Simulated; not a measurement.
# KC8: a trial structure relaxed, part 3 of 3

Aim: relax KC8 from this start, structure listed in a database for this formula (Fddd, No. 70), and see where it ends.

DFT PBE, scalar-relativistic, plane waves, PAW.

## Step 4: The relaxation

Contents of input.yaml:

```yaml
crystal:
  lattice:
    - [0.0, 4.3104604066, 10.6555046121]
    - [2.4891634053, 0.0, 10.6555046121]
    - [2.4891634053, 4.3104604066, 0.0]
  atoms:
    - { symbol: K, position: [0.5, 0.5, 0.5] }
    - { symbol: K, position: [0.75, 0.75, 0.75] }
    - { symbol: C, position: [0.0414745643, 0.7085348234, 0.7920589329] }
    - { symbol: C, position: [0.4579316794, 0.7920589329, 0.7085348234] }
    - { symbol: C, position: [0.7920589329, 0.4579316794, 0.0414745643] }
    - { symbol: C, position: [0.7085348234, 0.0414745643, 0.4579316794] }
    - { symbol: C, position: [0.2085254357, 0.5414651766, 0.4579410671] }
    - { symbol: C, position: [0.7920683206, 0.4579410671, 0.5414651766] }
    - { symbol: C, position: [0.4579410671, 0.7920683206, 0.2085254357] }
    - { symbol: C, position: [0.5414651766, 0.2085254357, 0.7920683206] }
    - { symbol: C, position: [0.5412209359, 0.2074419789, 0.2919310119] }
    - { symbol: C, position: [0.9594060732, 0.2919310119, 0.2074419789] }
    - { symbol: C, position: [0.2919310119, 0.9594060732, 0.5412209359] }
    - { symbol: C, position: [0.2074419789, 0.5412209359, 0.9594060732] }
    - { symbol: C, position: [0.7087790641, 0.0425580211, 0.9580689881] }
    - { symbol: C, position: [0.2905939268, 0.9580689881, 0.0425580211] }
    - { symbol: C, position: [0.9580689881, 0.2905939268, 0.7087790641] }
    - { symbol: C, position: [0.0425580211, 0.7087790641, 0.2905939268] }
basis:
  ecutwfc: 420
kpoints:
  mp_grid: { grid: [10, 10, 10] }
hamiltonian:
  xc: pbe
scf:
  occupations: { method: gaussian, width: 0.1 }
output:
  forces: true
  stress: true
  eigenvalues: true
  write_density: true
  write_potential: true
  elf: true
  volumetric_format: npy
relax:
  adjacent_minimum: "off"
  f_tol: 0.01
  max_steps: 80
  cell: { stress_tol: 0.05 }
```

Command:

```console
$ dft run input.yaml --threads 1 --pin off --max-ram 2560MiB --backend cpu --events-out ev --progress --plain --runs-dir out
```

The program printed:

```text
Warning: RAYON_NUM_THREADS=1 ignored (pool sized by the plan → 1); use --threads N
basis.fft_grid_basis auto: the FFT boxes are laid along the combinations [[1, -1, 0], [0, 1, 0], [0, 0, 1]] of the cell's own vectors, 4.978, 10.942 and 4.978 Å long. The dense box has 36×75×36 points. Along the cell's own vectors, as sized, it would have 80×75×36, 2.22 times as many. basis.fft_grid_basis: typed keeps the cell's own vectors: state it where this run's energies or levels are differenced outside the engine with another run's, or held beside a run that keeps those vectors. Those combinations have planes normal to reciprocal vector 3, as the cell's own vectors have. Each planar average written beside output.write_density, output.write_potential has a row for each plane of the box: 36. The volumetric files lie along those combinations, not along the cell's own vectors: a cube or XSF file states them, and fields.json those of NumPy files.
Engine: dft, aarch64-unknown-linux-gnu
Pseudopotentials: kind: paw
Pseudopotential: K, paw, valence charge 9, recommended cutoff 420 eV (normal), K.paw
Pseudopotential: C, paw, valence charge 4, recommended cutoff 420 eV (normal), C.paw
Functional definition: PBE
  parameter kappa = 0.804
  parameter beta = 0.06672455060314922
  exchange = pbe_x(kappa = kappa, mu = beta*pi^2/3)
  correlation = pbe_c(beta = beta)
Crystal: 18 atoms, lattice volume = 228.655 Å³
Basis set: ecut = 420 eV, 4465 PW (Γ), FFT grids on a1−a2, a2, a3, exchange–correlation on 72×150×72 points (8 copies of the dense FFT grid, shifted against one another)
Bands: 59, of which v1, the nominal top of the filled ones, is band 41 counted from 1 (40 counted from 0)
Symmetry: 8 space group operations
Space group: Fddd (ITA 70), of the structure as read, at distance tolerance 6.1e-5 Å
k-points: 171 of 1000
Non-local potential: K, projectors of the file, l = 0: 3, l = 1: 2, l = 2: 2
Non-local potential: C, projectors of the file, l = 0: 2, l = 1: 2, l = 2: 1
PAW form: soft (Blöchl's): semilocal exchange-correlation on the pseudo side does not see the compensation charge
PAW one-centre angular grid: K, 110 points (default); XC on 64 Gauss nodes
PAW one-centre angular grid: C, 110 points (default); XC on 64 Gauss nodes
Initial density: superposition of atomic densities (neutral atoms: chi_scale 0, normalization atom), corrected by the library's trained network
Initial wavefunctions: pseudopotential atomic-orbital guess
Functional: x = pbe(κ = 0.804, μ = 0.2195149727645171), c = pbe(β = 0.06672455060314922)
SCF iter   1: F=—  HF=-7091.246651 eV  |F-HF|=—  |Δ(HF+E_count)|=         —  Δρ=3.91e-3  dr2=9.75e-2  ethr=1.77e-3  ⟨swp⟩=11.9  Hψ=64908  notcnv=0  defer=788
preconditioner: auto → LDOS  [metal: Δε(μ)=0.002 eV  Ē_g=14.839 eV  σ=0.100 eV  W_gap=0.01  n_scr=44 (ndim 8)  ℏωp=21.7 eV  f_vac=0.205  D(μ)=4.06/eV (n_scr^D=28)  β→1.0]
SCF iter   2: F=—  HF=-7091.257442 eV  |F-HF|=—  |Δ(HF+E_count)|=   1.08e-2  Δρ=1.40e-3  dr2=1.14e-2  ethr=1.19e-4  ⟨swp⟩=2.0  Hψ=15491  notcnv=0  defer=1802
SCF iter   3: F=—  HF=-7091.263187 eV  |F-HF|=—  |Δ(HF+E_count)|=   5.74e-3  Δρ=6.46e-4  dr2=2.08e-3  ethr=1.39e-5  ⟨swp⟩=2.0  Hψ=14987  notcnv=0  defer=1802
SCF iter   4: F=—  HF=-7091.263335 eV  |F-HF|=—  |Δ(HF+E_count)|=   1.49e-4  Δρ=1.67e-4  dr2=9.25e-5  ethr=2.54e-6  ⟨swp⟩=2.0  Hψ=15632  notcnv=0  defer=1802
SCF iter   5: F=—  HF=-7091.263319 eV  |F-HF|=—  |Δ(HF+E_count)|=   1.63e-5  Δρ=4.44e-5  dr2=4.06e-6  ethr=1.13e-7  ⟨swp⟩=2.0  Hψ=16576  notcnv=0  defer=1834
SCF iter   6: F=—  HF=-7091.263321 eV  |F-HF|=—  |Δ(HF+E_count)|=   1.87e-6  Δρ=9.62e-6  dr2=2.38e-7  ethr=4.95e-9  ⟨swp⟩=2.0  Hψ=15395  notcnv=0  defer=1835
SCF iter   7: F=-7091.263321 eV  HF=-7091.263321 eV  |F-HF|=8.87e-9  |Δ(HF+E_count)|=   2.13e-7  Δρ=2.20e-6  dr2=1.58e-8  ethr=1.22e-10  ⟨swp⟩=21.8  Hψ=88561  notcnv=0
SCF 1 converged in 7 iterations: F = -7091.263321 eV  dr2 = 1.58e-8
relax step   1: F+E_penalty+E_count = -7091.26332125 eV  Δ(F+E_penalty+E_count) = +0.000e0 eV  max|allowed force component| = 8.604e-2 eV/Å  Δτ_max = 0.0000 Å  P = +0.016 GPa  Ω = 228.655 Å³  (7 SCF iters, dr2 threshold 1.00e-7 eV, accepted)
[... 13 lines left out ...]
relax step   2: F+E_penalty+E_count = -7091.26452013 eV  Δ(F+E_penalty+E_count) = -1.199e-3 eV  max|allowed force component| = 5.540e-2 eV/Å  Δτ_max = 0.0069 Å  P = -0.121 GPa  Ω = 230.178 Å³  energy of the carried Pulay correction = -3.274e-3 eV  (6 SCF iters, dr2 threshold 4.63e-7 eV, accepted)
[... 8 lines left out ...]
relax step   3: F+E_penalty+E_count = -7091.26503049 eV  Δ(F+E_penalty+E_count) = -5.104e-4 eV  max|allowed force component| = 9.629e-3 eV/Å  Δτ_max = 0.0008 Å  P = +0.011 GPa  Ω = 230.081 Å³  energy of the carried Pulay correction = -3.065e-3 eV  (4 SCF iters, dr2 threshold 1.92e-7 eV, accepted)
[... 9 lines left out ...]
relax step   4: F+E_penalty+E_count = -7091.26884330 eV  Δ(F+E_penalty+E_count) = -3.813e-3 eV  max|allowed force component| = 9.596e-3 eV/Å  Δτ_max = 0.0000 Å  P = +0.034 GPa  Ω = 230.081 Å³  stress off target by 9.03e-2 GPa  SCF on the basis re-selected at this cell (its energy is not comparable with the rows above)  (5 SCF iters)
[... 10 lines left out ...]
relax step   5: F+E_penalty+E_count = -7091.26793521 eV  Δ(F+E_penalty+E_count) = +9.081e-4 eV  max|allowed force component| = 4.770e-3 eV/Å  Δτ_max = 0.0001 Å  P = -0.004 GPa  Ω = 230.512 Å³  energy of the carried Pulay correction = -1.043e-3 eV  (5 SCF iters, dr2 threshold 2.04e-8 eV, accepted)
[... 8 lines left out ...]
relax step   6: F+E_penalty+E_count = -7091.26893450 eV  Δ(F+E_penalty+E_count) = -9.993e-4 eV  max|allowed force component| = 4.742e-3 eV/Å  Δτ_max = 0.0000 Å  P = +0.003 GPa  Ω = 230.512 Å³  stress off target by 1.59e-2 GPa  SCF on the basis re-selected at this cell (its energy is not comparable with the rows above)  (5 SCF iters)
basis re-selected at this cell: Δ(F+E_penalty+E_count) = -9.993e-4 eV, ΔP = +0.006 GPa vs the last step (what re-selecting the basis moved, of the pressure what is left beyond the Pulay correction that the steps carried, after the strain that the cell walked since its last selection, with what the two solves' SCF thresholds leave and, on support functions, any second-order correction that the steps lacked; it is no measure of the basis error at this ecutwfc). This SCF's stress stands 1.59e-2 GPa from its target on what of the cell is left free (relax.cell.stress_tol is 5.00e-2 GPa) and its largest allowed force component is 4.74e-3 eV/Å (relax.f_tol is 1.00e-2 eV/Å): within both
SCF converged after 5 iterations
Free energy (F): -7091.268934 eV
Harris-Foulkes:  -7091.268934 eV  (|F-HF|=2.18e-11)
Internal energy: -7091.250208 eV  (E = F + TS)
E sigma→0 (E₀):  -7091.259571 eV
Entropy (-TS):   -0.018726 eV (-1.040 meV/atom)
Fermi energy:    7.060131 eV
--- Per-component energies (eV) ---
  E_band       = -402.703709
  E_kinetic    = 1968.870050
  E_local      = -4935.310481  (includes V_loc(G=0)·N_el)
  E_nonlocal   = 458.588400
  E_hartree    = 1778.245213
  E_xc         = -1041.595391
  E_vxc        = -1285.259960  (∫ρ·V_xc dr)
  E_paw        = -3152.718451  (= ΣΔE_a)
  E_vpaw       = -166.082572  (= ΣTr[D̂ρ^β])
  E_aug_tail   = 0.000114  (compensation charges beyond the density's cutoff)
  E_ewald      = -2167.329663
  E_smearing   = -0.018726  (= −TS)
  E_closure    = -0.000000  (closes the sum)
  Σ components = -7091.268934   (vs F -7091.268934, Δ=0.00e0)
--- Forces (eV/Å), atoms counted from 1 ---
  atom   1  K     -0.00000000     0.00000000     0.00000000
  atom   2  K      0.00000000     0.00000000     0.00000000
  atom   3  C      0.00474150    -0.00118798     0.00041081
  atom   4  C      0.00474150     0.00118798    -0.00041081
  atom   5  C     -0.00474150    -0.00118798    -0.00041081
  atom   6  C     -0.00474150     0.00118798     0.00041081
  atom   7  C     -0.00474150     0.00118798    -0.00041081
  atom   8  C     -0.00474150    -0.00118798     0.00041081
  atom   9  C      0.00474150     0.00118798     0.00041081
  atom  10  C      0.00474150    -0.00118798    -0.00041081
  atom  11  C      0.00264694    -0.00241580    -0.00063160
  atom  12  C      0.00264694     0.00241580     0.00063160
  atom  13  C     -0.00264694    -0.00241580     0.00063160
  atom  14  C     -0.00264694     0.00241580    -0.00063160
  atom  15  C     -0.00264694     0.00241580     0.00063160
  atom  16  C     -0.00264694    -0.00241580    -0.00063160
  atom  17  C      0.00264694     0.00241580    -0.00063160
  atom  18  C      0.00264694    -0.00241580     0.00063160
  max |Σ_I F_I| component: 1.73e-18 eV/Å
--- Stress (GPa, compression-positive) ---
       -0.004581       0.000000       0.000000
        0.000000      -0.002737       0.000000
        0.000000       0.000000       0.015902
  P = ⅓ Tr σ = 0.0029 GPa (0.029 kbar)
--- Band table (eV; the first three rows and the last of 171) ---
  k-point 0: bands = ["-25.3030", "-25.3023", "-13.5479", "-13.5022", "-8.9528", "-8.9512", "-8.9074", "-8.9065", "-8.8563", "-8.7531", "-8.3634", "-8.3280", "-8.3210", "-8.2633", "-8.2508", "-8.2307", "-7.2734", "-7.2370", "-7.2106", "-7.2093", "-7.1634", "-7.1393", "-2.0408", "-1.6866", "-0.4552", "-0.4543", "-0.4518", "-0.4500", "-0.4490", "-0.4478", "2.8636", "2.8637", "2.8797", "2.8798", "3.0785", "3.1653", "3.1824", "3.2680", "3.3022", "3.3683", "6.5080", "6.9558", "6.9771", "7.0754", "7.1091", "7.2812", "7.2993", "8.2792", "11.3001", "11.4706", "11.6388", "11.6990", "11.9674", "12.4989", "12.6973", "12.7474", "12.7674", "12.7985", "12.8796"]
[... 3 lines left out ...]
--- Relaxed structure (4 steps of the walk, 4 accepted, 2 SCFs on fresh bases) ---
  F+E_penalty+E_count = -7091.26893450 eV   max|allowed force component| = 4.742e-3 eV/Å   (the final SCF, on the basis selected at the relaxed cell)
  cell:  # Å, volume = 230.5122 Å³
    - [0.0, 4.308819924673186, 10.75270529796602]
    - [2.487641224628929, 0.0, 10.75270529796602]
    - [2.487641224628929, 4.308819924673186, 0.0]
  atoms:
    - { symbol: K, position: [0.5, 0.5, 0.5] }
    - { symbol: K, position: [0.7499999999999999, 0.7499999999999999, 0.7500000000000001] }
    - { symbol: C, position: [0.04155907676044168, 0.7084554929011551, 0.7918325837344362] }
    - { symbol: C, position: [0.4581528466039668, 0.791832583734436, 0.7084554929011553] }
    - { symbol: C, position: [0.7918325837344362, 0.4581528466039666, 0.04155907676044168] }
    - { symbol: C, position: [0.7084554929011553, 0.04155907676044146, 0.4581528466039668] }
    - { symbol: C, position: [0.20844092323955848, 0.5415445070988445, 0.4581674162655637] }
    - { symbol: C, position: [0.7918471533960332, 0.4581674162655638, 0.5415445070988444] }
    - { symbol: C, position: [0.45816741626556384, 0.7918471533960332, 0.20844092323955843] }
    - { symbol: C, position: [0.5415445070988446, 0.20844092323955843, 0.7918471533960331] }
    - { symbol: C, position: [0.5407189512146995, 0.20734360628603793, 0.2925509960436538] }
    - { symbol: C, position: [0.9593864464556086, 0.29255099604365387, 0.20734360628603787] }
    - { symbol: C, position: [0.29255099604365387, 0.9593864464556086, 0.5407189512146995] }
    - { symbol: C, position: [0.20734360628603793, 0.5407189512146995, 0.9593864464556086] }
    - { symbol: C, position: [0.7092810487853005, 0.042656393713962126, 0.957449003956346] }
    - { symbol: C, position: [0.2906135535443912, 0.9574490039563461, 0.042656393713962126] }
    - { symbol: C, position: [0.9574490039563462, 0.2906135535443911, 0.7092810487853004] }
    - { symbol: C, position: [0.04265639371396224, 0.7092810487853004, 0.2906135535443911] }
```

Wall time 15 min (1 thread of Arm Neoverse V2, shared host); peak memory 1.6 GiB.

Step by step:

| step | energy from step 1 (eV/cell) | largest force component (eV/Å) | pressure (GPa) | volume (Å³) |
| --- | --- | --- | --- | --- |
| 1 | 0.0000 | 0.0860 | 0.02 | 228.66 |
| 2 | -0.0012 | 0.0554 | -0.12 | 230.18 |
| 3 | -0.0017 | 0.0096 | 0.01 | 230.08 |
| 4 | -0.0055 | 0.0096 | 0.03 | 230.08 |
| 5 | -0.0046 | 0.0048 | 0.00 | 230.51 |
| 6 | -0.0056 | 0.0047 | 0.00 | 230.51 |

Step 1 is the start. Steps 4, 6 each repeat the geometry before them on a plane-wave basis chosen anew, so the energy can jump there without any move.

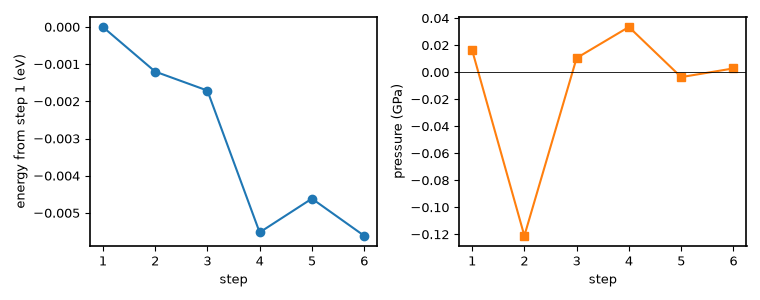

Energy and pressure along the relaxation.

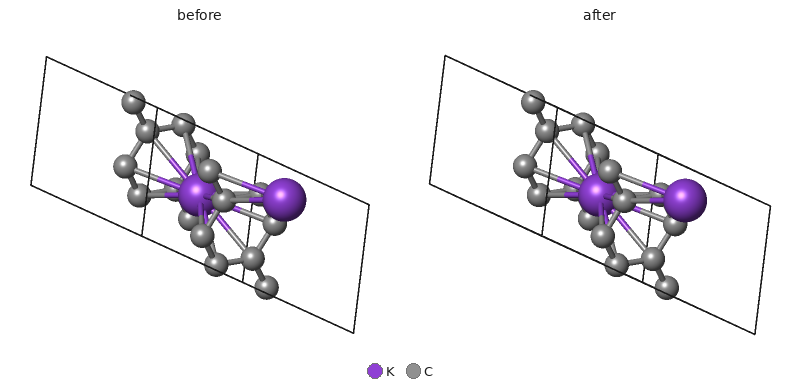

The structure before (left) and after (right) the relaxation, drawn at the same scale.

|  | before | after | change |
| --- | --- | --- | --- |
| a (Å) | 11.494 | 11.584 | +0.8 % |
| b (Å) | 10.942 | 11.037 | +0.9 % |
| c (Å) | 4.978 | 4.975 | 0.0 % |
| α (°) | 83.47 | 83.53 | +0.1 % |
| β (°) | 71.05 | 71.21 | +0.2 % |
| γ (°) | 25.48 | 25.26 | -0.9 % |
| volume (Å³/atom) | 12.70 | 12.81 | +0.8 % |
| shortest distance (Å) | 1.434 | 1.436 | +0.1 % |
| space group (0.01 Å) | Fddd | Fddd | same |

Forces and stress were held to the start's 8 operations: a distortion of lower symmetry was not tested.

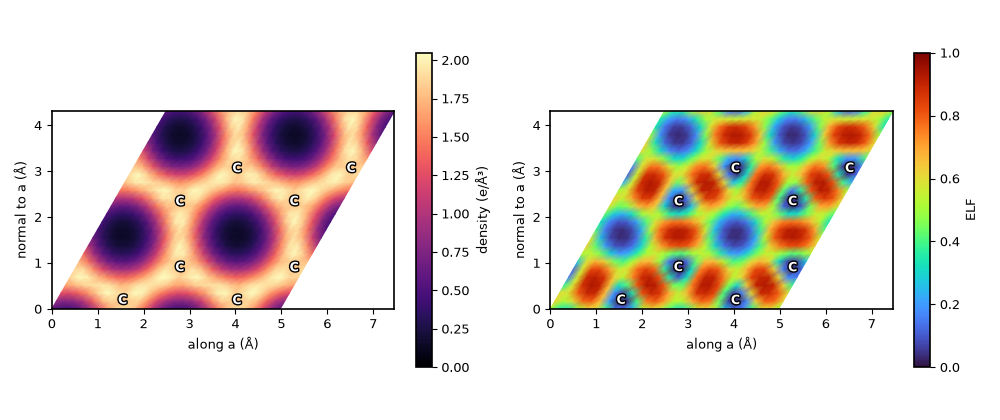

Density (left) and ELF (right) in a lattice plane of the grid's cell (edges 4.98 and 4.98 Å, at 0.248 of the third edge), which holds C. Only atoms in the plane are labelled. Both are smooth fields of the valence electrons: close to the nuclei they are not physical.

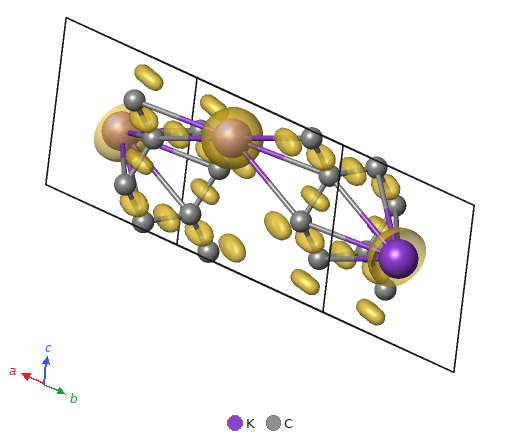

Surface of ELF = 0.85, drawn in one cell.

Maxima of ELF outside the ion cores: 0.94 on the C–C line, 0.7 Å from C.

## Step 5: Results

What follows sums up all 3 parts. Changes of volume or cell count from the first structure of part 1.

Formation energies count from the elements, computed with the same settings in runs not shown here.

```
                          quantity                                                                       value
               cell (conventional)  a = 4.975 Å, b = 8.618 Å, c = 21.505 Å, α = 90.00°, β = 90.00°, γ = 90.00°
                       space group                                                               Fddd (No. 70)
                            volume                                                               12.81 Å³/atom
                   gap on the mesh                                                                none (metal)
formation energy from the elements                                                              -0.032 eV/atom
```

What this shows: The space group stayed Fddd, and from the first guess the volume went from 12.44 to 12.81 Å³/atom. With -0.03 eV/atom it lies under the elements, which doesn't yet make it stable against other compounds of them.
